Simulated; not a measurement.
**Energy of CoSi2 along a strain of the cell**

System: CoSi2 (I4/mmm, 3 atoms in the cell).
Method: DFT PBE, scalar-relativistic, plane waves, PAW, PAW set soft_1, no spin polarisation.

The 6 runs differ only in the geometry, by a strain of the cell at fixed fractional positions. Against run 4, the strain is εxx = −0.52 η, εyy = −0.52 η and εzz = η. The structure derives from an entry of the Crystallography Open Database.

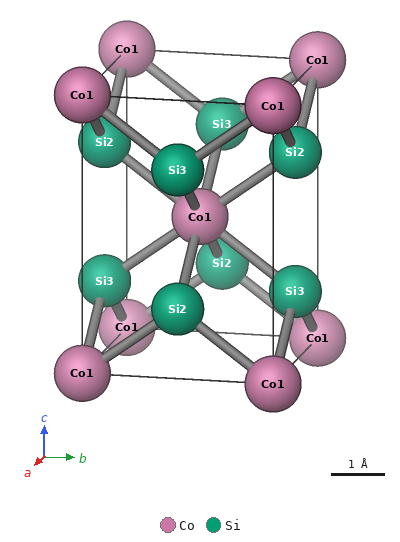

Figure 1. The structure of run 4 (ball-and-stick view of the cell 2 times as large as that of the calculation, set on its symmetry axes, seen slightly off an axis; atoms are numbered from 1 in the order of the input). An atom can appear more than once, as a periodic image.

## Input of run 4
```yaml
crystal:
  lattice:
    - [0.0, 2.6489523179, 2.7426244821]
    - [2.6489523179, 0.0, 2.7426244821]
    - [2.6489523179, 2.6489523179, 0.0]
  atoms:
    - { symbol: Co, position: [0.0, 0.0, 0.0] }
    - { symbol: Si, position: [0.25, 0.25, 0.25] }
    - { symbol: Si, position: [0.75, 0.75, 0.75] }
basis:
  ecutwfc: 520.0
kpoints:
  mp_grid: { grid: [12, 12, 12] }
hamiltonian:
  xc: pbe
  pseudopotentials: { kind: paw, paw: { folder: soft_1 } }
scf:
  occupations: { method: gaussian, width: 0.15 }
output:
  forces: true
  stress: true
  eigenvalues: true
```

Command:
```bash
dft run input.yaml --threads 2 --pin off --max-ram 4096MiB --backend cpu --events-out ev --progress --plain --runs-dir out
```

Lattice vectors (Å) and fractional positions of run 4:
```
   0.000000    2.648952    2.742624
   2.648952    0.000000    2.742624
   2.648952    2.648952    0.000000
Co  0.000000  0.000000  0.000000
Si  0.250000  0.250000  0.250000
Si  0.750000  0.750000  0.750000
```

Run 2 differs from it as follows:
```diff
-    - [0.0, 2.6489523179, 2.7426244821]
-    - [2.6489523179, 0.0, 2.7426244821]
-    - [2.6489523179, 2.6489523179, 0.0]
+    - [0.0, 2.7427584909, 2.555012136]
+    - [2.7427584909, 0.0, 2.555012136]
+    - [2.7427584909, 2.7427584909, 0.0]
```

## Results, with one run withheld

| run | strain parameter η (%) | free energy per atom, from the lowest run given (meV) | pressure (GPa) |
| --- | --- | --- | --- |
| 1 | −9.1176 | 31.47 | 1.59 |
| 2 | −6.8406 | ? | ? |
| 3 | −4.5539 | 0.41 | 0.16 |
| 4 | 0.0000 | 0.00 | 0.15 |
| 5 | 2.2867 | 7.74 | 0.58 |
| 6 | 4.5637 | 20.25 | 1.25 |

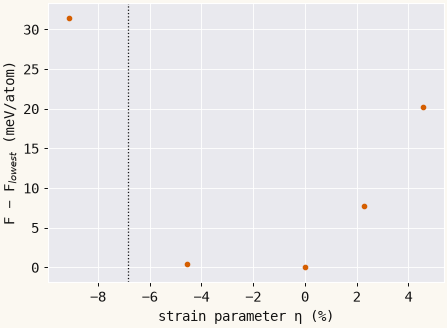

Figure 2. Free energy per atom of the runs given; the dotted line marks run 2.

Fit the runs given and predict run 2.

A cubic polynomial in the coordinate, fitted to the 5 runs given, misses them by at most 0.21 meV per atom. With x = η + 1.3642, it reads F = −2.6191 + 1.0213 x + 0.57277 x² − 0.016224 x³ (meV per atom). At run 2 it gives 11.63 meV per atom, and the run itself gives 11.08. The fit has its minimum at η = −2.2243 %. The fit misses that run by 0.55 meV per atom.

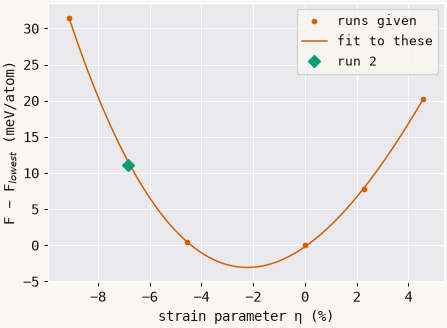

Figure 3. The fit and the withheld run.

## Output, shortened to warnings, some set-up lines, iterations and results (run 2)
```
Basis set: ecut = 520 eV, 1017 PW (Γ), exchange–correlation on 60×60×60 points (8 copies of the dense FFT grid, shifted against one another)
Symmetry: 16 space group operations
k-points: 163 of 1728
Initial density: superposition of atomic densities (chi_scale 0.1, normalization cell, long waves kept (reshape's long-wave potential 0.00 eV rms))
[...]
SCF iter   1: F=—  HF=-6400.424731 eV  |F-HF|=—  |Δ(HF+E_count)|=         —  Δρ=1.49e-1  dr2=9.14e0  ethr=3.10e-3  ⟨swp⟩=5.3  Hψ=14242  notcnv=0
SCF iter   2: F=—  HF=-6399.610576 eV  |F-HF|=—  |Δ(HF+E_count)|=   8.14e-1  Δρ=5.93e-2  dr2=2.07e0  ethr=3.10e-3  ⟨swp⟩=2.2  Hψ=5453  notcnv=0  defer=47
SCF iter   3: F=—  HF=-6399.173559 eV  |F-HF|=—  |Δ(HF+E_count)|=   4.37e-1  Δρ=2.13e-2  dr2=2.59e-1  ethr=3.10e-3  ⟨swp⟩=2.6  Hψ=4816  notcnv=0  defer=47
SCF iter   4: F=—  HF=-6399.145199 eV  |F-HF|=—  |Δ(HF+E_count)|=   2.84e-2  Δρ=1.01e-2  dr2=2.86e-2  ethr=1.04e-3  ⟨swp⟩=2.0  Hψ=4425  notcnv=0  defer=43
SCF iter   5: F=—  HF=-6399.146021 eV  |F-HF|=—  |Δ(HF+E_count)|=   8.22e-4  Δρ=4.18e-3  dr2=7.89e-3  ethr=1.14e-4  ⟨swp⟩=1.1  Hψ=2886  notcnv=0  defer=43
SCF iter   6: F=—  HF=-6399.145414 eV  |F-HF|=—  |Δ(HF+E_count)|=   6.07e-4  Δρ=9.41e-4  dr2=5.74e-4  ethr=3.15e-5  ⟨swp⟩=1.0  Hψ=2767  notcnv=0  defer=43
SCF iter   7: F=—  HF=-6399.145540 eV  |F-HF|=—  |Δ(HF+E_count)|=   1.26e-4  Δρ=1.84e-4  dr2=2.10e-5  ethr=2.30e-6  ⟨swp⟩=2.3  Hψ=3652  notcnv=0  defer=43
SCF iter   8: F=—  HF=-6399.145555 eV  |F-HF|=—  |Δ(HF+E_count)|=   1.55e-5  Δρ=3.02e-5  dr2=4.23e-7  ethr=8.40e-8  ⟨swp⟩=2.1  Hψ=3783  notcnv=0  defer=43
SCF iter   9: F=-6399.145555 eV  HF=-6399.145555 eV  |F-HF|=6.10e-9  |Δ(HF+E_count)|=   2.84e-7  Δρ=7.59e-6  dr2=1.86e-8  ethr=4.00e-10  ⟨swp⟩=7.3  Hψ=14759  notcnv=0
SCF 1 converged in 9 iterations: F = -6399.145555 eV  dr2 = 1.86e-8
SCF converged after 9 iterations
Free energy (F): -6399.145555 eV
Harris-Foulkes:  -6399.145555 eV  (|F-HF|=6.10e-9)
Internal energy: -6399.133939 eV  (E = F + TS)
E sigma→0 (E₀):  -6399.139747 eV
Entropy (-TS):   -0.011616 eV (-3.872 meV/atom)
Fermi energy:    12.854522 eV
--- Per-component energies (eV) ---
  E_band       = -284.898594
  E_kinetic    = 383.919810
  E_local      = -3908.921082  (includes V_loc(G=0)·N_el)
  E_nonlocal   = 479.321234
  E_hartree    = 1772.144578
  E_xc         = -209.248319
  E_vxc        = -219.959412  (∫ρ·V_xc dr)
  E_paw        = -2597.372305  (= ΣΔE_a)
  E_vpaw       = -563.539444  (= ΣTr[D̂ρ^β])
  E_aug_tail   = -0.000055  (compensation charges beyond the density's cutoff)
  E_ewald      = -2318.977800
  E_smearing   = -0.011616  (= −TS)
  E_closure    = 0.000000  (closes the sum)
  Σ components = -6399.145555   (vs F -6399.145555, Δ=0.00e0)
--- Forces (eV/Å), atoms counted from 1 ---
  atom   1  Co     0.00000000     0.00000000     0.00000000
  atom   2  Si     0.00000000     0.00000000    -0.00000000
  atom   3  Si    -0.00000000     0.00000000     0.00000000
  max |Σ_I F_I| component: 1.39e-17 eV/Å
--- Stress (GPa, compression-positive) ---
       -1.950588       0.000000      -0.000000
        0.000000      -1.950588      -0.000000
       -0.000000      -0.000000       5.909016
  P = ⅓ Tr σ = 0.6693 GPa (6.693 kbar)
```

Notes: The run has no spin polarisation, so a magnetic state may lie lower.

Cost: 6 timed runs behind this (PBE single point; inputs of 3 atoms) took 7.6 to 7.8 s of wall time each (median 7.7 s), on 2 threads of Arm Neoverse N1. The hosts were shared with other jobs. The program was a development build.
